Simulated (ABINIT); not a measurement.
# MoSe2 (P6_3/mmc): changed settings of a GW run in ABINIT

A base run on MoSe2 (P6_3/mmc), then changed inputs.

Method: PBE and many-body steps on it, plane waves, in ABINIT 10.8.3.

The database entry behind the starting cell has ideal inner coordinates that were not refined, so it need not match the best structure at ambient conditions.

## 1. The structure

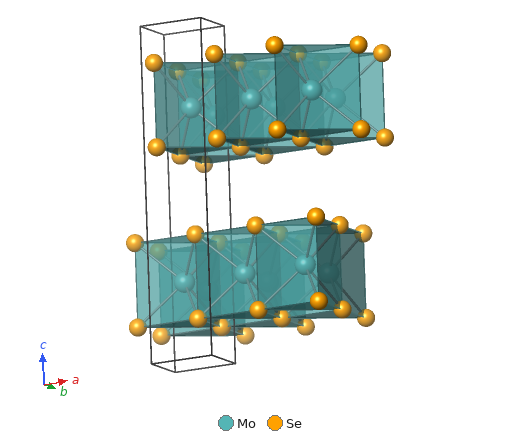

The cell as given, from a free direction (molybdenum teal, selenium orange). 3×2×1 cells are drawn. Some periodic images of atoms are drawn too.

The cell and positions come from the Crystallography Open Database and are kept as given unless a step says otherwise.

## 2. Screening, 3×3×1 mesh, 136 bands, screening to 108.8 eV

This step: ABINIT 10.8.3; RPA screening on PBE, plane waves, norm-conserving pseudopotentials.

The RPA dielectric matrix is built and inverted for each q.

Contents of run.abi:

```
acell 3*1.0 Angstrom
rprim 
  3.287999999975 0.000000000006 0.000000000000
  -1.643999999993 2.847491527619 0.000000000000
  0.000000000000 0.000000000000 12.900000000000
ntypat 2
znucl 42 34
natom 6
typat 1 1 2 2 2 2
xred 
  0.333333333333 0.666666666667 0.250000000000
  0.666666666667 0.333333333333 0.750000000000
  0.333333333333 0.666666666667 0.625000000000
  0.666666666667 0.333333333333 0.125000000000
  0.333333333333 0.666666666667 0.875000000000
  0.666666666667 0.333333333333 0.375000000000
pp_dirpath "pseudos"
pseudos "Mo.upf, Se.upf"
ecut 48
ngkpt 3 3 1
nshiftk 1
shiftk 0 0 0
kptopt 1
chksymbreak 0
istwfk *1
occopt 1
irdwfk 1
optdriver 3
nband 136
ecuteps 4
inclvkb 2
awtr 1
symchi 1
indata_prefix "in"
outdata_prefix "out"
tmpdata_prefix "tmp"
```

Command:

```bash
> OMP_NUM_THREADS=1 mpirun -n 8 abinit run.abi > log
```

The log of the run:

```text
.Version 10.8.3 of ABINIT. v10.8.2 released Aug 2026.

 Symmetries : space group P6_3/m m c (#194); Bravais hP (primitive hexag.)
[... echo of the input left out ...]
== DATASET  1 ==================================================================
-   mpi_nproc: 8, omp_nthreads: 1 (-1 if OMP is not activated)

--- !DatasetInfo
iteration_state: {dtset: 1, }
dimensions: {natom: 6, nkpt: 3, mband: 136, nsppol: 1, nspinor: 1, nspden: 1, mpw: 12966, }
cutoff_energies: {ecut:  48.0, pawecutdg:  -1.0, }
electrons: {nelect:   1.24000000E+02, charge:   0.00000000E+00, occopt:   1.00000000E+00, tsmear:   1.00000000E-02, }

 SCREENING: Calculation of the susceptibility and dielectric matrices

 Based on a program developped by R.W. Godby, V. Olevano, G. Onida, and L. Reining.
 Incorporated in ABINIT by V. Olevano, G.-M. Rignanese, and M. Torrent.
.Using double precision arithmetic ; gwpc =  8

[... cell and pseudopotentials left out ...]
--------------------------------------------------------------------------------

 ==== K-mesh for the wavefunctions ====
 Number of points in the irreducible wedge :     3
[... list of points left out ...]
 Together with 24 symmetry operations and time-reversal symmetry
 yields     9 points in the full Brillouin Zone.

 ==== Q-mesh for the screening function ====
 Number of points in the irreducible wedge :     3
[... list of points left out ...]
 Together with 24 symmetry operations and time-reversal symmetry
 yields     9 points in the full Brillouin Zone.

 setmesh: FFT mesh size selected  =    24x   24x  100
          total number of points  =        57600

 vcoul_init : cutoff-mode = AUXILIARY_FUNCTION
 q-points for optical limit:   1
     1)      0.000010    0.000020    0.000030

- screening: taking advantage of time-reversal symmetry
- Maximum band index for partially occupied states nbvw = 62
- Remaining bands to be divided among processors   nbcw = 74
- Number of bands treated by each node ~9

 Number of electrons calculated from density =  124.0000; Expected =  124.0000
 average of density, n =  0.152139
 r_s =    1.1620
 omega_plasma =   37.6250 [eV]

 calculating chi0 at frequencies [eV] :
  1    0.000000E+00    0.000000E+00
  2    0.000000E+00    3.762497E+01

--------------------------------------------------------------------------------
  q-point number  1        q = ( 0.000000, 0.000000, 0.000000) [r.l.u.]
--------------------------------------------------------------------------------
[... chi0 elements left out ...]
 For q-point:  0.000010 0.000020 0.000030
  dielectric constant =  18.6537
  dielectric constant without local fields =  21.0024

  Average fulfillment of the sum rule on Im[epsilon] for q-point    1 :     33.64  [%]
[... wings left out ...]
  q-point number  2        q = ( 0.333333, 0.000000, 0.000000) [r.l.u.]
--------------------------------------------------------------------------------
[... chi0 elements left out ...]
  Average fulfillment of the sum rule on Im[epsilon] for q-point    2 :     31.30  [%]

 [... 1 further q-points ...]
```

The job ended after 39 s (8 MPI ranks of Intel Xeon 6975P-C (Granite Rapids), shared host; peak memory 3.3 GiB).

Numbers from this step:

```yaml
eps_infinity_with_local_fields_on_this_mesh_along_the_program_s_q_direction: 18.65
the_same_without_local_fields: 21.00
plasma_frequency: 37.62 eV
plane_waves_in_the_screening_matrix: 303
```

Local fields lower ε∞ by 11 %. On a Γ-centred mesh this coarse the value itself is usually too large, while a short band sum pulls it down.

## 3. Base

The self-energy is evaluated for the states that the input lists, and the levels follow from it, in one-shot runs by the linearised quasiparticle equation.

This step: G0W0 on PBE, plane waves, norm-conserving pseudopotentials.

run.abi: that of step 2 with these lines changed.

```diff
@@ -27,8 +27,17 @@
 irdwfk 1
-optdriver 3
+optdriver 4
 nband 136
+gwcalctyp 0
+ecutsigx 48
+symsigma 1
+nkptgw 2
+kptgw 
+  0.0000000000 0.0000000000 0.0000000000
+  0.3333333333 0.3333333333 0.0000000000
+bdgw 
+  61 64
+  61 64
 ecuteps 4
-inclvkb 2
-awtr 1
-symchi 1
+irdscr 1
+ppmodel 1
 indata_prefix "in"
```

The log of the run:

```text
.Version 10.8.3 of ABINIT. v10.8.2 released Aug 2026.

 Symmetries : space group P6_3/m m c (#194); Bravais hP (primitive hexag.)
[... echo of the input left out ...]
== DATASET  1 ==================================================================
-   mpi_nproc: 8, omp_nthreads: 1 (-1 if OMP is not activated)

--- !DatasetInfo
iteration_state: {dtset: 1, }
dimensions: {natom: 6, nkpt: 3, mband: 136, nsppol: 1, nspinor: 1, nspden: 1, mpw: 12966, }
cutoff_energies: {ecut:  48.0, pawecutdg:  -1.0, }
electrons: {nelect:   1.24000000E+02, charge:   0.00000000E+00, occopt:   1.00000000E+00, tsmear:   1.00000000E-02, }

 SIGMA: Calculation of the GW corrections

 Based on a program developped by R.W. Godby, V. Olevano, G. Onida, and L. Reining.
 Incorporated in ABINIT by V. Olevano, G.-M. Rignanese, and M. Torrent.
.Using double precision arithmetic ; gwpc =  8

[... cell and pseudopotentials left out ...]
--------------------------------------------------------------------------------

 ==== K-mesh for the wavefunctions ====
 Number of points in the irreducible wedge :     3
[... list of points left out ...]
 Together with 24 symmetry operations and time-reversal symmetry
 yields     9 points in the full Brillouin Zone.

 ==== Q-mesh for screening function ====
 Number of points in the irreducible wedge :     3
[... list of points left out ...]
 Together with 24 symmetry operations and time-reversal symmetry
 yields     9 points in the full Brillouin Zone.

 vcoul_init : cutoff-mode = AUXILIARY_FUNCTION
 q-points for optical limit:   1
     1)      0.000010    0.000020    0.000030
 setmesh: FFT mesh size selected  =    36x   36x  160
          total number of points  =       207360

 Number of electrons calculated from density =  124.0000; Expected =  124.0000
 average of density, n =  0.152139
 r_s =    1.1620
 omega_plasma =   37.6250 [eV]

 === KS Band Gaps ===
  >>>> For spin  1
   Minimum direct gap =   1.3759 [eV], located at k-point      :   0.3333  0.3333  0.0000
   Fundamental gap    =   0.8933 [eV], Top of valence bands at :   0.0000  0.0000  0.0000
                                       Bottom of conduction at :   0.3333  0.3333  0.0000
 SIGMA fundamental parameters:
 PLASMON POLE MODEL  1
 number of plane-waves for SigmaX                12965
 number of plane-waves for SigmaC and W            303
 number of plane-waves for wavefunctions         12965
 number of bands                                   136
 number of independent spin polarizations            1
 number of spinorial components                      1
 number of k-points in IBZ                           3
 number of q-points in IBZ                           3
 number of symmetry operations                      24
 number of k-points in BZ                            9
 number of q-points in BZ                            9
 number of frequencies for dSigma/dE                 9
 frequency step for dSigma/dE [eV]                0.25
 number of omega for Sigma on real axis              0
 max omega for Sigma on real axis  [eV]           0.00
 zcut for avoiding poles [eV]                     0.10

 EPSILON^-1 parameters (SCR file):
 dimension of the eps^-1 matrix on file            303
 dimension of the eps^-1 matrix used               303
 number of plane-waves for wavefunctions         12965
 number of bands                                   136
 number of q-points in IBZ                           3
 number of frequencies                               2
 number of real frequencies                          1
 number of imag frequencies                          1

 matrix elements of self-energy operator (all in [eV])

 Perturbative Calculation

--- !SelfEnergy_ee
iteration_state: {dtset: 1, }
kpoint     : [   0.000,    0.000,    0.000, ]
spin       : 1
KS_gap     :    2.414
QP_gap     :    2.903
Delta_QP_KS:    0.489
data: !SigmaeeData |
     Band     E0 <VxcDFT>   SigX SigC(E0)      Z dSigC/dE  Sig(E)    E-E0       E
       61   8.363 -14.845 -17.268   2.600   0.802  -0.247 -14.703   0.141   8.505
       62   9.239 -16.940 -17.760   1.544   0.787  -0.270 -16.370   0.569   9.808
       63  11.653 -16.438 -11.846  -3.264   0.796  -0.255 -15.380   1.058  12.711
       64  11.653 -16.438 -11.846  -3.264   0.796  -0.255 -15.380   1.058  12.711

--- !SelfEnergy_ee
iteration_state: {dtset: 1, }
kpoint     : [   0.333,    0.333,    0.000, ]
spin       : 1
KS_gap     :    1.376
QP_gap     :    1.965
Delta_QP_KS:    0.590
data: !SigmaeeData |
     Band     E0 <VxcDFT>   SigX SigC(E0)      Z dSigC/dE  Sig(E)    E-E0       E
       61   8.583 -16.294 -17.494   1.839   0.786  -0.273 -15.791   0.502   9.085
       62   8.756 -16.800 -17.932   1.851   0.785  -0.274 -16.235   0.564   9.320
       63  10.132 -17.558 -12.754  -3.329   0.782  -0.279 -16.405   1.154  11.286
       64  10.132 -17.558 -12.754  -3.329   0.782  -0.279 -16.405   1.154  11.286

== END DATASET(S) ==============================================================
================================================================================

 -outvars: echo values of variables after computation  --------
           etotal      0.0000000000E+00
            nband         136
             nkpt           3
          spgroup         194
 [... the other variables as echoed above ...]

 Calculation completed.
```

Wall time 7.7 s (8 MPI ranks); peak memory 2.3 GiB; 59 s of CPU time.

This step gave:

| Item | Value |
| --- | --- |
| G0W0 gap on the points computed | 1.478 eV |
| starting gap on the mesh | 0.8933 eV |
| k of the valence top | 0, 0, 0 |
| k of the conduction bottom | 0.3333, 0.3333, 0 |
| Z at the valence top | 0.787 |
| Z at the conduction bottom | 0.782 |
| least direct G0W0 gap on the computed points | 1.966 eV |

The gap on the mesh goes from 0.89 eV to 1.48 eV, a correction of +0.58 eV.

## 4. Scissors in G

run.abi: that of step 3 with these lines changed.

```diff
@@ -42,2 +42,3 @@
 ppmodel 1
+mbpt_sciss 1.0 eV
 indata_prefix "in"
```

The log of the run:

```text
.Version 10.8.3 of ABINIT. v10.8.2 released Aug 2026.

 Symmetries : space group P6_3/m m c (#194); Bravais hP (primitive hexag.)
[... echo of the input left out ...]
== DATASET  1 ==================================================================
-   mpi_nproc: 8, omp_nthreads: 1 (-1 if OMP is not activated)

--- !DatasetInfo
iteration_state: {dtset: 1, }
dimensions: {natom: 6, nkpt: 3, mband: 136, nsppol: 1, nspinor: 1, nspden: 1, mpw: 12966, }
cutoff_energies: {ecut:  48.0, pawecutdg:  -1.0, }
electrons: {nelect:   1.24000000E+02, charge:   0.00000000E+00, occopt:   1.00000000E+00, tsmear:   1.00000000E-02, }

 SIGMA: Calculation of the GW corrections

 Based on a program developped by R.W. Godby, V. Olevano, G. Onida, and L. Reining.
 Incorporated in ABINIT by V. Olevano, G.-M. Rignanese, and M. Torrent.
.Using double precision arithmetic ; gwpc =  8

[... cell and pseudopotentials left out ...]
--------------------------------------------------------------------------------

 ==== K-mesh for the wavefunctions ====
 Number of points in the irreducible wedge :     3
[... list of points left out ...]
 Together with 24 symmetry operations and time-reversal symmetry
 yields     9 points in the full Brillouin Zone.

 ==== Q-mesh for screening function ====
 Number of points in the irreducible wedge :     3
[... list of points left out ...]
 Together with 24 symmetry operations and time-reversal symmetry
 yields     9 points in the full Brillouin Zone.

 vcoul_init : cutoff-mode = AUXILIARY_FUNCTION
 q-points for optical limit:   1
     1)      0.000010    0.000020    0.000030
 setmesh: FFT mesh size selected  =    36x   36x  160
          total number of points  =       207360

 Number of electrons calculated from density =  124.0000; Expected =  124.0000
[...]
max omega for Sigma on real axis  [eV]           0.00
 zcut for avoiding poles [eV]                     0.10
 scissor energy [eV]                              1.00

 EPSILON^-1 parameters (SCR file):
 dimension of the eps^-1 matrix on file            303
 dimension of the eps^-1 matrix used               303
 number of plane-waves for wavefunctions         12965
 number of bands                                   136
 number of q-points in IBZ                           3
 number of frequencies                               2
 number of real frequencies                          1
 number of imag frequencies                          1

 matrix elements of self-energy operator (all in [eV])

 Perturbative Calculation

--- !SelfEnergy_ee
iteration_state: {dtset: 1, }
kpoint     : [   0.000,    0.000,    0.000, ]
spin       : 1
KS_gap     :    2.414
QP_gap     :    2.990
Delta_QP_KS:    0.575
data: !SigmaeeData |
     Band     E0 <VxcDFT>   SigX SigC(E0)      Z dSigC/dE  Sig(E)    E-E0       E
       61   8.363 -14.845 -17.268   2.656   0.804  -0.244 -14.658   0.187   8.550
       62   9.239 -16.940 -17.760   1.634   0.791  -0.264 -16.296   0.643   9.882
       63  11.653 -16.438 -11.846  -3.319   0.799  -0.252 -15.220   1.218  12.871
[...]
--- !SelfEnergy_ee
iteration_state: {dtset: 1, }
kpoint     : [   0.333,    0.333,    0.000, ]
spin       : 1
KS_gap     :    1.376
QP_gap     :    2.064
Delta_QP_KS:    0.688
data: !SigmaeeData |
     Band     E0 <VxcDFT>   SigX SigC(E0)      Z dSigC/dE  Sig(E)    E-E0       E
[...]
63  10.132 -17.558 -12.754  -3.395   0.784  -0.275 -16.237   1.322  11.454
       64  10.132 -17.558 -12.754  -3.395   0.784  -0.275 -16.237   1.322  11.454

== END DATASET(S) ==============================================================
================================================================================

 -outvars: echo values of variables after computation  --------
           etotal      0.0000000000E+00
            nband         136
             nkpt           3
          spgroup         194
 [... the other variables as echoed above ...]

 Calculation completed.
```

Run time: 7.8 s. Hardware: 8 MPI ranks; peak memory 2.3 GiB.

This step gave:

- G0W0 gap on the points computed: 1.572 eV
- starting gap on the mesh: 0.8933 eV
- k of the valence top: 0, 0, 0
- k of the conduction bottom: 0.3333, 0.3333, 0
- Z at the valence top: 0.791
- Z at the conduction bottom: 0.784
- least direct G0W0 gap on the computed points: 2.064 eV

## 5. Broadening of the poles

run.abi: that of step 4 with these lines changed.

```diff
@@ -42,3 +42,3 @@
 ppmodel 1
-mbpt_sciss 1.0 eV
+zcut 0.01 eV
 indata_prefix "in"
```

The log of the run:

```text
.Version 10.8.3 of ABINIT. v10.8.2 released Aug 2026.

 Symmetries : space group P6_3/m m c (#194); Bravais hP (primitive hexag.)
[... echo of the input left out ...]
== DATASET  1 ==================================================================
-   mpi_nproc: 8, omp_nthreads: 1 (-1 if OMP is not activated)

--- !DatasetInfo
iteration_state: {dtset: 1, }
dimensions: {natom: 6, nkpt: 3, mband: 136, nsppol: 1, nspinor: 1, nspden: 1, mpw: 12966, }
cutoff_energies: {ecut:  48.0, pawecutdg:  -1.0, }
[...]
Band     E0 <VxcDFT>   SigX SigC(E0)      Z dSigC/dE  Sig(E)    E-E0       E
[...]
63  10.132 -17.558 -12.754  -3.329   0.782  -0.279 -16.404   1.154  11.286
       64  10.132 -17.558 -12.754  -3.329   0.782  -0.279 -16.404   1.154  11.286

== END DATASET(S) ==============================================================
================================================================================

 -outvars: echo values of variables after computation  --------
           etotal      0.0000000000E+00
            nband         136
             nkpt           3
          spgroup         194
 [... the other variables as echoed above ...]

 Calculation completed.
```

Run time: 7.7 s. Hardware: 8 MPI ranks; peak memory 2.3 GiB.

Numbers from this step:

```
G0W0 gap on the points computed              : 1.478 eV
starting gap on the mesh                     : 0.8933 eV
k of the valence top                         : 0, 0, 0
k of the conduction bottom                   : 0.3333, 0.3333, 0
least direct G0W0 gap on the computed points : 1.966 eV
```

Against G0W0 in ABINIT (3×3×1 mesh, 136 bands, screening to 108.8 eV, Godby-Needs plasmon pole), the gap moves by +0.000 eV.

[end of part 1 of 2]

[Paths, hosts, dates, memory and timing lines, banners, echoed tables and standing remarks are left out of the program output.]

[Logs are printed without paths, hosts, clocks, repeated set-up lines and the standing remarks that a program may print on its own settings, such as how far it seeks lower states.]

[Runs of the session that timed out or met a known fault of the program may be left out.]

[Hosts, paths, dates, database ids (printed as entryN), source tags and the programs' standing remarks are cut or masked in the printed files.]

[G0W0 gaps are taken among the corrected bands and points alone; a level outside them can change the order at an edge.]

[Where the unnamed code stands beside ABINIT at settings called matched, ABINIT's density can come from a denser mesh and the files from another edition; pairs whose starting gaps differed by over 0.03 eV were left out, so agreement reads better than it is.]
